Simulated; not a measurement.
# BH₃ (singlet): inputs that go wrong

2 inputs are run for BH₃ (singlet) as typed; the log has to tell whether the result can be used and what must change.

Program: an electronic-structure code, Gaussian basis. Level of theory: the settings change from run to run. These are calculated values, not measurements.

29 further runs of the same task are left out: 6 for a known fault of the program, 9 that didn't finish, 14 set aside as unsound or not needed.

## 1. The system

The geometry is a PBE0/def2-TZVP stationary point (not a proven minimum) of the parent state, kept for this charge and spin.

4 atoms, charge 0, spin multiplicity 1.

Atoms are counted from 1 here; the program's logs count them from 0.

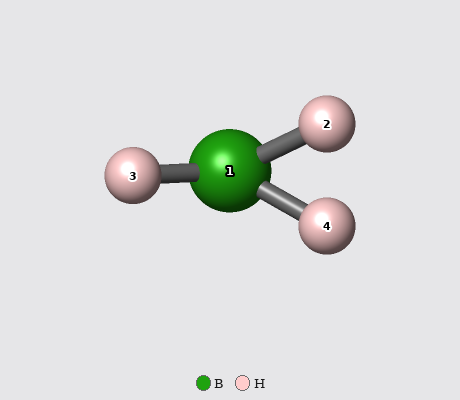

The structure; boron green, hydrogen pink; atoms are numbered from 1 in the order of the file.

## 2. Input 1

The input, in.yaml:

```yaml
crystal:
  periodic: [false, false, false]
  atoms:
    - {symbol: B, position_ang: [-0.114887, 0.000009, 0.089052]}
    - {symbol: H, position_ang: [0.311423, 0.539087, -0.991887]}
    - {symbol: H, position_ang: [0.609492, -0.000048, 1.028622]}
    - {symbol: H, position_ang: [0.311340, -0.539134, -0.991888]}
basis:
  gaussian: {orbitals: def2-SVPD}
magnetization: {spin_polarized: false}
correlation: {method: mp4, electrons: outside_noble_gas}
output: {forces: true}
```

Run with:

```
dft run in.yaml --threads 1 --pin off --events-out ev --progress --plain --max-ram 2393MiB
```

Output:

```text
Error: YAML parse error: error: line 11 column 23: unknown variant `mp4`, expected one of mp2, rpa, ccsd, ccsd_t, bccd, bccd_t, ccsdt, ccsdt_q, ccsdt_q_b, ccsdtq, fci, sc_nevpt2, fic_nevpt4_sd, fic_mrcisd_q, fic_mrcisd_q_relaxed
  --> <input>:11:23
   |
 9 |   gaussian: {orbitals: def2-SVPD}
10 | magnetization: {spin_polarized: false}
11 | correlation: {method: mp4, electrons: outside_noble_gas}
   |                       ^ unknown variant `mp4`, expected one of mp2, rpa, ccsd, ccsd_t, bccd, bccd_t, ccsdt, ccsdt_q, ccsdt_q_b, ccsdtq, fci, sc_nevpt2, fic_nevpt4_sd, fic_mrcisd_q, fic_mrcisd_q_relaxed
12 | output: {forces: true}
   |
```

It took 0.03 s on 1 thread of Intel Xeon Platinum 8259CL at 2.50GHz, shared host.

**Diagnosis.** The run was refused. The method's name isn't one that the program knows. To mend it, name one from the list in the message.

## 3. Input 2

The input, in.yaml:

```yaml
crystal:
  periodic: [false, false, false]
  atoms:
    - {symbol: B, position_ang: [-0.217102, 0.000017, 0.168282]}
    - {symbol: H, position_ang: [0.588496, 1.018713, -1.874369]}
    - {symbol: H, position_ang: [1.151757, -0.000091, 1.943787]}
    - {symbol: H, position_ang: [0.588339, -1.018802, -1.874371]}
basis:
  gaussian: {orbitals: 6-31G}
correlation: {active_space: {ras: {orbitals: [4, 0, 11], electrons: 8, max_holes: 2, max_particles: 2}, fixed_orbitals: true}}
```

Launched as before.

Output:

```text
Functional definition: HF
  name "HF"
  cite "Fock, Z. Phys. 61, 126 (1930) doi:10.1007/BF01340294"
  parent pbe
  exchange = exact_x
  correlation = 0
223 factors; integrals over basis functions are off by at most 1.2e-4 eV
mean field evaluation 1: about -703.4250 eV, gradient 1.2e1 eV
mean field evaluation 2: about -703.4255 eV, gradient 1.2e1 eV
mean field evaluation 4: about -704.8829 eV, gradient 9.6e-1 eV
mean field evaluation 8: about -704.8916 eV, gradient 7.2e-4 eV
mean field evaluation 16: about -702.2048 eV, gradient 9.0e-5 eV
mean field evaluation 32: about -702.2048 eV, gradient 2.8e-6 eV
mean field -704.89158059 eV, -25.9042877941 hartree, gradient 6.1e-6 eV, S^2 0.000000; 5 other end points of the search recorded, 0 dependent functions left out
reference -704.89158059 eV, -25.9042877941 hartree; 4, 4 occupied and 11, 11 virtual orbitals, 223 factors
state -709.36342560 eV, -26.0686250670 hartree
Total energy: -709.36342560 eV, -26.0686250670 hartree
```

Run time: 0.33 s. Hardware: 1 thread of Intel Xeon Platinum 8259CL at 2.50GHz, shared host.

Diagnosis: The run converged, which proves nothing about the input. The coordinates are scaled by the bohr-ångström factor. The shortest distance is 2.04 Å, against 1.08 Å in the geometry of step 1. Its energy belongs to another geometry. Cure: restore the coordinates in ångström.

## 4. How the runs ended

```tsv
input	level	ended	cause	time
1	'mp4'/def2-SVPD	refused	the method's name isn't one that the program knows	0.03 s
2	CISD/6-31G	converged	the coordinates are scaled by the bohr-ångström factor	0.33 s
```

1 refused, 1 converged. The input that converges on a wrong geometry or spin is the dangerous one: no error points at it, so geometry and ⟨S²⟩ have to be checked.
